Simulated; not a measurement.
# C₃H₆B₂: one molecule under many settings

Aim: run C₃H₆B₂ under a spread of inputs, and see what each costs and gives.

Computed with an electronic-structure code, Gaussian basis. Level: the settings change from run to run.

## (1) The molecule

The structure was relaxed beforehand with PBE0-D4 in a triple-zeta def2 set.

SMILES `CBC1=CB1`, 11 atoms, charge 0, spin multiplicity 1.

Atoms are counted from 1 here; the program's logs count them from 0.

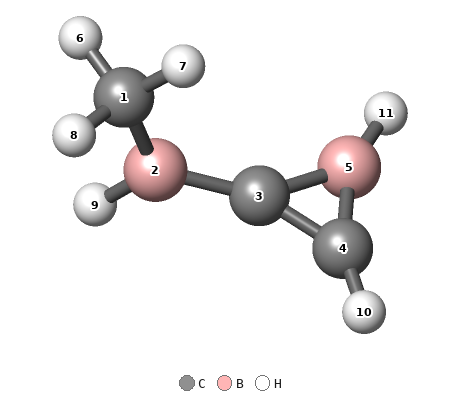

The geometry (carbon grey, boron pink, hydrogen white); atoms are numbered from 1 in the order of the file.

## (2) PBE0/def2-TZVPP

Options: multiplicity 3, D3(BJ) with three-body dispersion, high accuracy, the search for lower states set to light.

in.yaml

```yaml
crystal:
  periodic: [false, false, false]
  atoms:
    - {symbol: C, position_ang: [-1.145860, 0.774359, 1.197894]}
    - {symbol: B, position_ang: [-0.356009, 0.809231, -0.148838]}
    - {symbol: C, position_ang: [0.459621, -0.339253, -0.648801]}
    - {symbol: C, position_ang: [0.692929, -1.483411, -1.341057]}
    - {symbol: B, position_ang: [1.825449, -0.976828, -0.619783]}
    - {symbol: H, position_ang: [-0.834440, 1.603693, 1.842203]}
    - {symbol: H, position_ang: [-1.068755, -0.158033, 1.757952]}
    - {symbol: H, position_ang: [-2.204829, 0.964620, 0.982342]}
    - {symbol: H, position_ang: [-0.338455, 1.815478, -0.803574]}
    - {symbol: H, position_ang: [0.099493, -2.126936, -1.975077]}
    - {symbol: H, position_ang: [2.936453, -0.940020, -0.222664]}
basis:
  gaussian: {orbitals: def2-TZVPP}
magnetization: {spin_polarized: true, initial_magnetization: 2}
hamiltonian: {xc: {name: PBE0}, dispersion: d3bjatm}
accuracy: high
scf: {lower_state_search: light}
output: {forces: true}
```

The run is started by

```bash
dft run in.yaml --threads 2 --pin off --events-out ev --progress --plain --max-ram 4352MiB
```

Log, shortened:

```text
Functional definition: PBE0
  name "PBE0"
  cite "Adamo & Barone, J. Chem. Phys. 110, 6158 (1999) doi:10.1063/1.478522"
  cite "Perdew, Burke & Ernzerhof, Phys. Rev. Lett. 77, 3865 (1996) doi:10.1103/PhysRevLett.77.3865"
  parent pbe
[...]
4137 factors; integrals over basis functions are off by at most 5.3e-9 eV
[...]
mean field -4550.58764039 eV, -167.2310112854 hartree, gradient 3.5e-8 eV, S^2 2.011827; 7 other end points of the search recorded, 0 dependent functions left out
[...]
reference -4550.58764401 eV, -167.2310114183 hartree; 18, 16 occupied and 221, 223 virtual orbitals, 4137 factors
Total energy: -4550.75754776 eV, -167.2372552658 hartree
Atom 0 at    -1.145860     0.774359     1.197894 Å, force     0.028365    -0.009268     0.012164 eV/Å
Atom 1 at    -0.356009     0.809231    -0.148838 Å, force     0.206277     0.982076     0.898061 eV/Å
Atom 2 at     0.459621    -0.339253    -0.648801 Å, force    -2.404603     1.171313     0.195357 eV/Å
Atom 3 at     0.692929    -1.483411    -1.341057 Å, force    -0.737976    -0.630208    -1.061435 eV/Å
Atom 4 at     1.825449    -0.976828    -0.619783 Å, force     2.762195    -1.577211     0.322843 eV/Å
Atom 5 at    -0.834440     1.603693     1.842203 Å, force     0.003477     0.117225     0.050874 eV/Å
Atom 6 at    -1.068755    -0.158033     1.757952 Å, force     0.028841     0.021677    -0.026172 eV/Å
Atom 7 at    -2.204829     0.964620     0.982342 Å, force     0.013339     0.029247     0.000712 eV/Å
Atom 8 at    -0.338455     1.815478    -0.803574 Å, force    -0.547147     0.100314    -0.316534 eV/Å
Atom 9 at     0.099493    -2.126936    -1.975077 Å, force     0.749108    -0.304036    -0.146581 eV/Å
Atom 10 at     2.936453    -0.940020    -0.222664 Å, force    -0.101876     0.098870     0.070712 eV/Å
Dipole moment:    -0.004157    -0.070420     0.080205 e Å
```

It took 75 s on 2 threads of AMD EPYC 7B13, shared host; peak memory 1.8 GiB.

Largest force 3.197 eV/Å, dipole 0.51 D, ⟨S²⟩ 2.012.

## (3) PBE0-DH/ANO-RCC-VTZP

Set apart from the defaults: high accuracy.

in.yaml, as its differences from that of step 2:

```diff
@@ -15,7 +15,4 @@
 basis:
-  gaussian: {orbitals: def2-TZVPP}
-magnetization: {spin_polarized: true, initial_magnetization: 2}
-hamiltonian: {xc: {name: PBE0}, dispersion: d3bjatm}
+  gaussian: {orbitals: ANO-RCC-VTZP}
+hamiltonian: {xc: {name: PBE0-DH}}
 accuracy: high
-scf: {lower_state_search: light}
-output: {forces: true}
```

The command is unchanged.

Log, shortened:

```text
Functional definition: PBE0-DH
  name "PBE0-DH"
  cite "Brémond & Adamo, J. Chem. Phys. 135, 024106 (2011) doi:10.1063/1.3604569"
  cite "Perdew, Burke & Ernzerhof, Phys. Rev. Lett. 77, 3865 (1996) doi:10.1103/PhysRevLett.77.3865"
[...]
4457 factors; integrals over basis functions are off by at most 2.7e-9 eV
[...]
mean field -4554.64165655 eV, -167.3799936312 hartree, gradient 7.6e-8 eV, S^2 0.000000; 0 other end points of the search recorded, 0 dependent functions left out
5 core orbitals not correlated: weight in the atoms' cores, before any rotation towards them, 1.000 or more for the frozen orbitals, at most 0.000 for the correlated occupied ones
reference -4554.64165989 eV, -167.3799937540 hartree; 12, 12 occupied and 217, 217 virtual orbitals, 4457 factors
second order -22.69680992 eV of doubles, -0.00000000 eV of singles
Total energy: -4557.47876113 eV, -167.4842553015 hartree
Relativity: scalar
```

Run time: 93 s. Hardware: 2 threads of AMD EPYC 7B13, shared host; peak memory 1.9 GiB.

## (4) B97/def2-TZVPD

Set apart from the defaults: unrestricted orbitals, atoms shaken by 0.15 Å, finite nuclei.

in.yaml

```yaml
crystal:
  periodic: [false, false, false]
  atoms:
    - {symbol: C, position_ang: [-1.094767, 0.759702, 1.108669]}
    - {symbol: B, position_ang: [-0.311546, 0.785863, -0.384763]}
    - {symbol: C, position_ang: [0.532585, -0.222391, -0.803730]}
    - {symbol: C, position_ang: [0.521484, -1.491966, -1.750039]}
    - {symbol: B, position_ang: [1.948047, -0.997839, -0.936310]}
    - {symbol: H, position_ang: [-0.834848, 1.541124, 1.761461]}
    - {symbol: H, position_ang: [-1.397028, -0.221726, 2.014987]}
    - {symbol: H, position_ang: [-2.246892, 1.254242, 1.056957]}
    - {symbol: H, position_ang: [-0.046023, 2.120865, -0.974802]}
    - {symbol: H, position_ang: [-0.212076, -2.054727, -2.030256]}
    - {symbol: H, position_ang: [3.027016, -0.686540, -0.139585]}
basis:
  gaussian: {orbitals: def2-TZVPD, nuclear_model: gaussian}
magnetization: {spin_polarized: true, initial_magnetization: 0}
hamiltonian: {xc: {name: B97}}
```

Same command.

Log, shortened:

```text
Functional definition: B97
  name "B97"
  cite "Becke, J. Chem. Phys. 107, 8554 (1997) doi:10.1063/1.475007"
[...]
      + integral(e_c_pw_opposite_spin*poly(b97_u_opposite, cos0, cos1, cos2))
1158 factors; their error is unknown
[...]
mean field -4554.78686006 eV, -167.3853297619 hartree, gradient 6.2e-5 eV, S^2 0.000000; 0 other end points of the search recorded, 0 dependent functions left out
reference -4554.78689635 eV, -167.3853310954 hartree; 17, 17 occupied and 222, 222 virtual orbitals, 1158 factors
Total energy: -4554.78689635 eV, -167.3853310954 hartree
```

Run time: 15 s. Hardware: 2 threads of AMD EPYC 7B13, shared host; peak memory 0.77 GiB.

⟨S²⟩ 0.000.

## (5) B3LYP/6-31G*

in.yaml

```yaml
crystal:
  periodic: [false, false, false]
  atoms:
    - {symbol: C, position_ang: [-1.145860, 0.774359, 1.197894]}
    - {symbol: B, position_ang: [-0.356009, 0.809231, -0.148838]}
    - {symbol: C, position_ang: [0.459621, -0.339253, -0.648801]}
    - {symbol: C, position_ang: [0.692929, -1.483411, -1.341057]}
    - {symbol: B, position_ang: [1.825449, -0.976828, -0.619783]}
    - {symbol: H, position_ang: [-0.834440, 1.603693, 1.842203]}
    - {symbol: H, position_ang: [-1.068755, -0.158033, 1.757952]}
    - {symbol: H, position_ang: [-2.204829, 0.964620, 0.982342]}
    - {symbol: H, position_ang: [-0.338455, 1.815478, -0.803574]}
    - {symbol: H, position_ang: [0.099493, -2.126936, -1.975077]}
    - {symbol: H, position_ang: [2.936453, -0.940020, -0.222664]}
basis:
  gaussian: {orbitals: "6-31G*"}
hamiltonian: {xc: {name: B3LYP}}
output: {forces: true}
```

The command is unchanged.

Log, shortened:

```text
Functional definition: B3LYP
  name "B3LYP"
  cite "Stephens, Devlin, Chabalowski & Frisch, J. Phys. Chem. 98, 11623 (1994) doi:10.1021/j100096a001"
  cite "Becke, Phys. Rev. A 38, 3098 (1988) doi:10.1103/PhysRevA.38.3098"
  cite "Lee, Yang & Parr, Phys. Rev. B 37, 785 (1988) doi:10.1103/PhysRevB.37.785"
  cite "Vosko, Wilk & Nusair, Can. J. Phys. 58, 1200 (1980) doi:10.1139/p80-159"
[...]
905 factors; integrals over basis functions are off by at most 7.0e-4 eV
[...]
mean field -4560.19653777 eV, -167.5841317510 hartree, gradient 5.7e-5 eV, S^2 0.000000; 0 other end points of the search recorded, 0 dependent functions left out
[...]
reference -4560.19676421 eV, -167.5841400724 hartree; 17, 17 occupied and 70, 70 virtual orbitals, 905 factors
Total energy: -4560.19676421 eV, -167.5841400724 hartree
Atom 0 at    -1.145860     0.774359     1.197894 Å, force    -0.085566     0.051845     0.092452 eV/Å
Atom 1 at    -0.356009     0.809231    -0.148838 Å, force     0.044430     0.119599    -0.171720 eV/Å
Atom 2 at     0.459621    -0.339253    -0.648801 Å, force    -0.162370     0.270983     0.098414 eV/Å
Atom 3 at     0.692929    -1.483411    -1.341057 Å, force     0.025981    -0.317485    -0.204928 eV/Å
Atom 4 at     1.825449    -0.976828    -0.619783 Å, force     0.335570    -0.060436     0.065629 eV/Å
Atom 5 at    -0.834440     1.603693     1.842203 Å, force     0.032799     0.075199     0.089071 eV/Å
Atom 6 at    -1.068755    -0.158033     1.757952 Å, force    -0.007292    -0.094992     0.084273 eV/Å
Atom 7 at    -2.204829     0.964620     0.982342 Å, force    -0.116644     0.005624    -0.003326 eV/Å
Atom 8 at    -0.338455     1.815478    -0.803574 Å, force    -0.015290     0.018695     0.012230 eV/Å
Atom 9 at     0.099493    -2.126936    -1.975077 Å, force    -0.072530    -0.069424    -0.071421 eV/Å
Atom 10 at     2.936453    -0.940020    -0.222664 Å, force     0.020910     0.000392     0.009326 eV/Å
Dipole moment:    -0.197929    -0.033813     0.026644 e Å
```

Run time: 1.5 s. Hardware: 2 threads of AMD EPYC 7B13, shared host.

Largest force 0.379 eV/Å, dipole 0.97 D.

## (6) rPW86-PBE/cc-pVTZ-DK

Options: the search for lower states set to full.

in.yaml, as its differences from that of step 5:

```diff
@@ -15,4 +15,5 @@
 basis:
-  gaussian: {orbitals: "6-31G*"}
-hamiltonian: {xc: {name: B3LYP}}
+  gaussian: {orbitals: cc-pVTZ-DK}
+hamiltonian: {xc: {name: rPW86-PBE}}
+scf: {lower_state_search: full}
 output: {forces: true}
```

The command is unchanged.

Log, shortened:

```text
Functional definition: rPW86-PBE
  name "rPW86-PBE"
  cite "Murray, Lee & Langreth, J. Chem. Theory Comput. 5, 2754 (2009) doi:10.1021/ct900365q"
  cite "Perdew, Burke & Ernzerhof, Phys. Rev. Lett. 77, 3865 (1996) doi:10.1103/PhysRevLett.77.3865"
  parent pbe
[...]
1281 factors; their error is unknown
[...]
mean field -4574.23818673 eV, -168.1001528325 hartree, gradient 2.1e-5 eV, S^2 0.000000; 0 other end points of the search recorded, 0 dependent functions left out
[...]
reference -4574.23830859 eV, -168.1001573105 hartree; 17, 17 occupied and 217, 217 virtual orbitals, 1281 factors
Total energy: -4574.23830859 eV, -168.1001573105 hartree
Relativity: scalar
Atom 0 at    -1.145860     0.774359     1.197894 Å, force    -0.029310     0.013570     0.050407 eV/Å
Atom 1 at    -0.356009     0.809231    -0.148838 Å, force     0.113886    -0.007529    -0.161709 eV/Å
Atom 2 at     0.459621    -0.339253    -0.648801 Å, force    -0.322694     0.496938     0.193897 eV/Å
Atom 3 at     0.692929    -1.483411    -1.341057 Å, force     0.052897    -0.384392    -0.239301 eV/Å
Atom 4 at     1.825449    -0.976828    -0.619783 Å, force     0.375971    -0.089602     0.060564 eV/Å
Atom 5 at    -0.834440     1.603693     1.842203 Å, force     0.011362     0.073353     0.076848 eV/Å
Atom 6 at    -1.068755    -0.158033     1.757952 Å, force    -0.005899    -0.074191     0.062882 eV/Å
Atom 7 at    -2.204829     0.964620     0.982342 Å, force    -0.103173     0.020004     0.002183 eV/Å
Atom 8 at    -0.338455     1.815478    -0.803574 Å, force    -0.006262    -0.001421     0.013859 eV/Å
Atom 9 at     0.099493    -2.126936    -1.975077 Å, force    -0.047187    -0.055058    -0.053533 eV/Å
Atom 10 at     2.936453    -0.940020    -0.222664 Å, force    -0.039590     0.008329    -0.006098 eV/Å
Dipole moment:    -0.194014    -0.041635     0.025211 e Å
```

Wall time 7 s (2 threads of AMD EPYC 7B13, shared host).

Largest force 0.623 eV/Å, dipole 0.96 D.

(Continued in part 2 of 2.)
